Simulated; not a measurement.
## InP: single-point calculation

The run: single-point calculation of InP (P1, 8 atoms in the cell). Method and program: DFT LDA, scalar-relativistic, plane waves, PAW, PAW set soft_1, no spin polarisation.

The structure derives from a Materials Project entry. Figures and captions count atoms from 1; the log counts them from 0 in places.

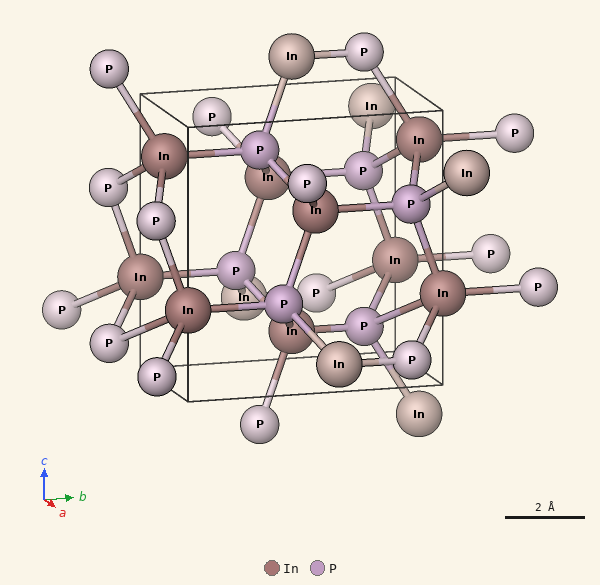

*The input geometry (ball-and-stick view of the cell of the calculation, seen slightly off an axis; neighbours outside the cell are drawn fainter). An atom can appear more than once, as a periodic image.*

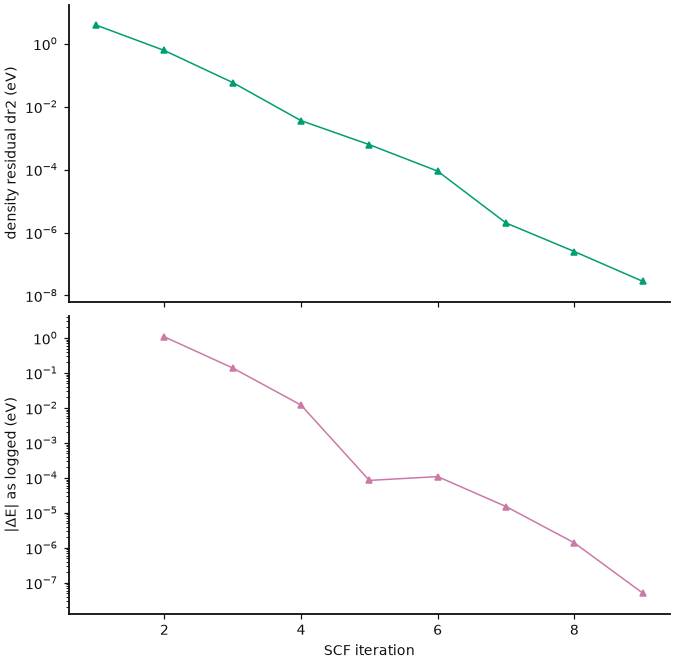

*Convergence of the self-consistent field: density residual dr2 and size of the energy change against the SCF iteration.*

The residual falls at every step.

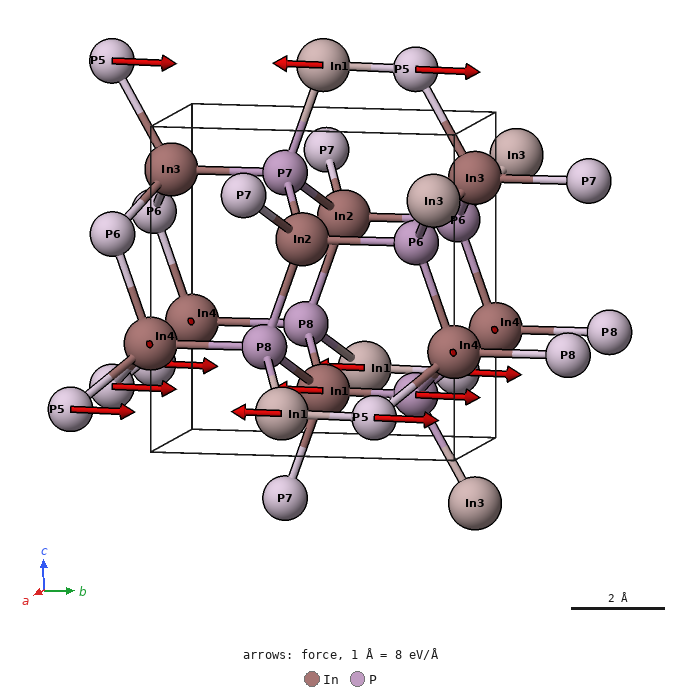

*Forces on the atoms as red arrows (ball-and-stick view of the cell of the calculation, seen slightly off an axis; neighbours outside the cell are drawn fainter; atoms are numbered from 1 in the order of the input); the smallest are left out.*

The largest act on P5 (11.54 eV/Å); In1 (8.97 eV/Å). The geometry is not a stationary point of this energy.

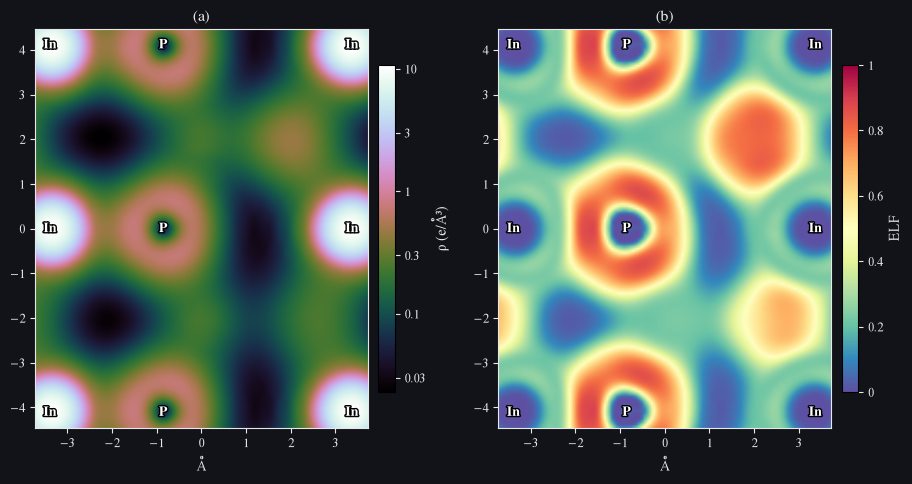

*(a) valence charge density (pseudo); (b) electron localisation function on the (101) plane of the conventional cell.*

Atoms in the plane: In and P. Away from the nuclei the density in this plane falls to 0.02 e/Å³ at its lowest. In a PAW calculation such maps are meaningful between the atoms, not at the nuclei.

The input that produced these results follows, with the program's output.

Input:
```yaml
crystal:
  lattice:
    - [2.0554700792, 3.5601786105, 0.0]
    - [0.0, 0.0, 6.7543678527]
    - [6.1664102374, -3.5601786106, 0.0]
  atoms:
    - { symbol: In, position: [0.5, 0.5003281229, 0.1666666667] }
    - { symbol: In, position: [0.0, 0.5003281229, 0.6666666667] }
    - { symbol: In, position: [0.5, 0.0003281229, 0.8333333333] }
    - { symbol: In, position: [1.0, 0.0003281229, 0.3333333333] }
    - { symbol: P, position: [0.4377343542, 0.7962051342, 0.1570341378] }
    - { symbol: P, position: [0.0, 0.8746728771, 0.6666666667] }
    - { symbol: P, position: [0.5, 0.3746728771, 0.8333333333] }
    - { symbol: P, position: [1.0, 0.3746728771, 0.3333333333] }
basis:
  ecutwfc: 420
kpoints:
  mp_grid: { grid: [8, 4, 4] }
hamiltonian:
  xc: lda
  pseudopotentials: { kind: paw, paw: { folder: soft_1 } }
scf:
  occupations: { method: gaussian, width: 0.05 }
output:
  forces: true
  stress: true
  eigenvalues: true
  write_density: true
  write_potential: true
  elf: true
  volumetric_format: npy
```

Run as:
```bash
dft run input.yaml --threads 4 --pin off --max-ram 8192MiB --backend cpu --events-out ev --progress --plain --runs-dir out
```

What the program printed:
```
Warning: [file] the record states the generating functional pbe (its physics header spells it `PBE`), which answers neither for hamiltonian.xc's functional nor for the lda family's — results may be inconsistent (PPs are generated against a specific XC)
Warning: [file] the record states the generating functional pbe (its physics header spells it `PBE`), which answers neither for hamiltonian.xc's functional nor for the lda family's — results may be inconsistent (PPs are generated against a specific XC)
Engine: dft, x86_64-unknown-linux-gnu
Pseudopotentials: kind: paw
Pseudopotential: In, paw, valence charge 13, recommended cutoff 420 eV (normal), [file]
Pseudopotential: P, paw, valence charge 5, recommended cutoff 420 eV (normal), [file]
Functional definition: SPW92
  exchange = slater_x
  correlation = pw_c
Crystal: 8 atoms, lattice volume = 197.710 Å³
Basis set: ecut = 420 eV, 3853 PW (Γ)
Bands: 44, of which v1, the nominal top of the filled ones, is band 36 counted from 1 (35 counted from 0)
Symmetry: 1 space group operations
Space group: P1 (ITA 1), of the structure as read, at distance tolerance 5.8e-5 Å
k-points: 68 of 128 (time reversal used)
Non-local potential: In, projectors of the file, l = 0: 2, l = 1: 2, l = 2: 2, l = 3: 1
Non-local potential: P, projectors of the file, l = 0: 2, l = 1: 2, l = 2: 1
PAW form: soft (Blöchl's): semilocal exchange-correlation on the pseudo side does not see the compensation charge
PAW frozen core: In, regenerated for the run's functional, and the local potential with it (the file was generated under x = pbe(κ = 0.804, μ = 0.2195149727645171), c = pbe(β = 0.06672455060314922))
PAW frozen core: P, regenerated for the run's functional, and the local potential with it (the file was generated under x = pbe(κ = 0.804, μ = 0.2195149727645171), c = pbe(β = 0.06672455060314922))
PAW one-centre angular grid: In, 590 points (default); XC on 64 Gauss nodes
PAW one-centre angular grid: P, 110 points (default); XC on 64 Gauss nodes
Initial density: superposition of atomic densities (chi_scale 0.1, normalization cell, long waves kept (reshape's long-wave potential 0.01 eV rms))
Initial wavefunctions: pseudopotential atomic-orbital guess
Functional: x = slater, c = lda
SCF iter   1: F=—  HF=-24733.131509 eV  |F-HF|=—  |Δ(HF+E_count)|=         —  Δρ=3.53e-2  dr2=3.90e0  ethr=3.10e-3  ⟨swp⟩=10.0  Hψ=16057  notcnv=0
preconditioner: auto → Resta (q_TF=auto, 2.306 Å⁻¹)  ε∞=4.0  [insulator: Δε(μ)=0.693 eV  Ē_g=12.959 eV  σ=0.050 eV  W_gap=1.00  n_scr=38 (ndim 8)  ℏωp=22.4 eV  f_vac=0.000  D(μ)=0.00/eV (n_scr^D=0)  ε∞_Penn≈4.0]
SCF iter   2: F=—  HF=-24732.056473 eV  |F-HF|=—  |Δ(HF+E_count)|=    1.08e0  Δρ=1.72e-2  dr2=6.07e-1  ethr=3.10e-3  ⟨swp⟩=3.0  Hψ=6612  notcnv=0  defer=228
SCF iter   3: F=—  HF=-24731.917213 eV  |F-HF|=—  |Δ(HF+E_count)|=   1.39e-1  Δρ=5.09e-3  dr2=5.82e-2  ethr=8.43e-4  ⟨swp⟩=2.1  Hψ=3778  notcnv=0  defer=228
SCF iter   4: F=—  HF=-24731.905146 eV  |F-HF|=—  |Δ(HF+E_count)|=   1.21e-2  Δρ=9.44e-4  dr2=3.59e-3  ethr=8.08e-5  ⟨swp⟩=2.2  Hψ=4189  notcnv=0  defer=228
SCF iter   5: F=—  HF=-24731.905231 eV  |F-HF|=—  |Δ(HF+E_count)|=   8.49e-5  Δρ=4.46e-4  dr2=6.18e-4  ethr=4.98e-6  ⟨swp⟩=3.2  Hψ=5783  notcnv=0  defer=228
SCF iter   6: F=—  HF=-24731.905340 eV  |F-HF|=—  |Δ(HF+E_count)|=   1.09e-4  Δρ=1.62e-4  dr2=8.91e-5  ethr=8.58e-7  ⟨swp⟩=3.4  Hψ=5656  notcnv=0  defer=228
SCF iter   7: F=—  HF=-24731.905325 eV  |F-HF|=—  |Δ(HF+E_count)|=   1.52e-5  Δρ=3.41e-5  dr2=2.01e-6  ethr=1.24e-7  ⟨swp⟩=2.0  Hψ=5602  notcnv=0  defer=228
SCF iter   8: F=—  HF=-24731.905326 eV  |F-HF|=—  |Δ(HF+E_count)|=   1.39e-6  Δρ=8.66e-6  dr2=2.49e-7  ethr=2.79e-9  ⟨swp⟩=2.2  Hψ=5337  notcnv=0  defer=228
SCF iter   9: F=-24731.905326 eV  HF=-24731.905326 eV  |F-HF|=1.17e-8  |Δ(HF+E_count)|=   5.11e-8  Δρ=2.72e-6  dr2=2.82e-8  ethr=1.39e-10  ⟨swp⟩=21.8  Hψ=25810  notcnv=0
SCF 1 converged in 9 iterations: F = -24731.905326 eV  dr2 = 2.82e-8
  greatest PAW one-centre occupation: 0.983 electrons in one spin orbital (limit 2), on the In atom at site 3 (counted from 0), in its partial waves of l = 2
SCF converged after 9 iterations
Free energy (F): -24731.905326 eV
Harris-Foulkes:  -24731.905326 eV  (|F-HF|=1.17e-8)
Internal energy: -24731.905326 eV  (E = F + TS)
E sigma→0 (E₀):  -24731.905326 eV
Entropy (-TS):   -0.000000 eV (-0.000 meV/atom)
Fermi energy:    7.438734 eV
--- Per-component energies (eV) ---
  E_band       = -218.273004
  E_kinetic    = 1159.845368
  E_local      = -5343.659299  (includes V_loc(G=0)·N_el)
  E_nonlocal   = 1457.241971
  E_hartree    = 2133.762952
  E_xc         = -857.816619
  E_vxc        = -608.537598  (∫ρ·V_xc dr)
  E_paw        = -18396.539812  (= ΣΔE_a)
  E_vpaw       = -1150.689615  (= ΣTr[D̂ρ^β])
  E_aug_tail   = 0.000328  (compensation charges beyond the density's cutoff)
  E_ewald      = -4886.347760
  E_core_change = 1.607545  (= ΣΔE_core)
  E_smearing   = -0.000000  (= −TS)
  E_closure    = -0.000000  (closes the sum)
  Σ components = -24731.905326   (vs F -24731.905326, Δ=0.00e0)
--- Forces (eV/Å), atoms counted from 1 ---
  atom   1  In     0.77672794     0.86262245    -8.89188807
  atom   2  In     0.07288953    -0.04739232     0.00577664
  atom   3  In     0.39754046    -0.27244328    -0.48784819
  atom   4  In    -0.62820100    -0.16491772    -0.87064226
  atom   5  P     -0.47147058    -0.32490581    11.52146355
  atom   6  P     -0.10735556    -0.04420250    -0.06663308
  atom   7  P      0.04565467     0.01915836    -0.44813439
  atom   8  P     -0.08579685    -0.02791416    -0.76208713
  max |Σ_I F_I| component: 1.14e-5 eV/Å
--- Stress (GPa, compression-positive) ---
       -1.279565      -0.093603      -1.654610
       -0.093603      -0.551869      -1.750827
       -1.654610      -1.750827      13.038456
  P = ⅓ Tr σ = 3.7357 GPa (37.357 kbar)
--- Band table (eV; the first three rows and the last of 68) ---
  k-point 0: bands = ["-8.4552", "-7.7178", "-7.6621", "-7.5102", "-7.4211", "-7.3869", "-7.3435", "-7.2444", "-7.2253", "-7.2071", "-7.1772", "-7.1766", "-7.1446", "-7.1297", "-7.1189", "-7.0942", "-7.0745", "-7.0608", "-7.0440", "-7.0120", "-4.7580", "-3.0798", "-2.6639", "-2.2443", "0.8117", "1.1358", "2.1835", "3.1944", "4.5791", "4.6274", "5.7888", "5.9314", "6.3120", "6.7062", "7.2138", "7.2802", "7.5973", "8.3556", "8.8744", "9.5269", "10.3625", "10.8156", "10.8536", "11.3271"]
  k-point 1: bands = ["-8.4550", "-7.7152", "-7.6620", "-7.5067", "-7.4170", "-7.3880", "-7.3490", "-7.2477", "-7.2231", "-7.2002", "-7.1798", "-7.1735", "-7.1462", "-7.1293", "-7.1231", "-7.0967", "-7.0720", "-7.0621", "-7.0486", "-7.0146", "-4.6001", "-3.5025", "-2.5978", "-2.1175", "0.7303", "1.2012", "2.7790", "3.2376", "4.7202", "4.8491", "5.1677", "5.5891", "5.9387", "6.3487", "6.5716", "7.2098", "8.5528", "8.8637", "9.1224", "9.5305", "10.3689", "10.7316", "10.9452", "11.4916"]
  k-point 2: bands = ["-8.4548", "-7.7125", "-7.6618", "-7.5028", "-7.4129", "-7.3918", "-7.3515", "-7.2513", "-7.2196", "-7.1988", "-7.1774", "-7.1704", "-7.1472", "-7.1340", "-7.1226", "-7.1008", "-7.0669", "-7.0642", "-7.0547", "-7.0172", "-4.2159", "-4.0734", "-2.4592", "-2.1598", "0.6814", "1.3392", "3.4353", "3.7018", "4.2946", "4.4765", "5.1020", "5.1744", "5.7660", "6.0882", "6.4659", "7.1116", "8.9489", "9.0999", "9.2886", "9.4747", "10.5455", "10.9938", "11.0746", "11.4642"]
  k-point 67: bands = ["-8.4426", "-7.7482", "-7.6863", "-7.5020", "-7.4618", "-7.3938", "-7.3295", "-7.2637", "-7.2083", "-7.1914", "-7.1723", "-7.1497", "-7.1399", "-7.1214", "-7.1098", "-7.0888", "-7.0798", "-7.0582", "-7.0308", "-7.0226", "-3.0139", "-2.6728", "-2.5434", "-2.3707", "0.9537", "1.0288", "1.2286", "1.7707", "4.6756", "4.8885", "4.9661", "5.1150", "5.1414", "5.2465", "5.5164", "5.8539", "8.0589", "8.5177", "8.7253", "8.7441", "9.9700", "10.0830", "10.3655", "11.1234"]
```

Key numbers:

```json
{"quantity": "outcome", "value": "converged"}
{"quantity": "space group (tolerance 0.01 Å)", "value": "P1 (1)"}
{"quantity": "electrons treated", "value": "72"}
{"quantity": "free energy", "value": "−24731.9053 eV"}
{"quantity": "Fermi energy", "value": "7.439 eV"}
{"quantity": "gap on the k-point mesh", "value": "0.32 eV"}
{"quantity": "pressure", "value": "3.74 GPa"}
{"quantity": "largest force (length of the vector)", "value": "11.536 eV/Å"}
{"quantity": "hardware", "value": "4 threads of Intel Xeon @ 2.50GHz (Skylake/Cascade Lake), 12 GiB of memory available, shared host"}
{"quantity": "wall time", "value": "23 s (CPU time 89 s)"}
{"quantity": "peak memory", "value": "0.79 GiB"}
```

Notes:

Warnings of the run: the PAW datasets were made with another functional.
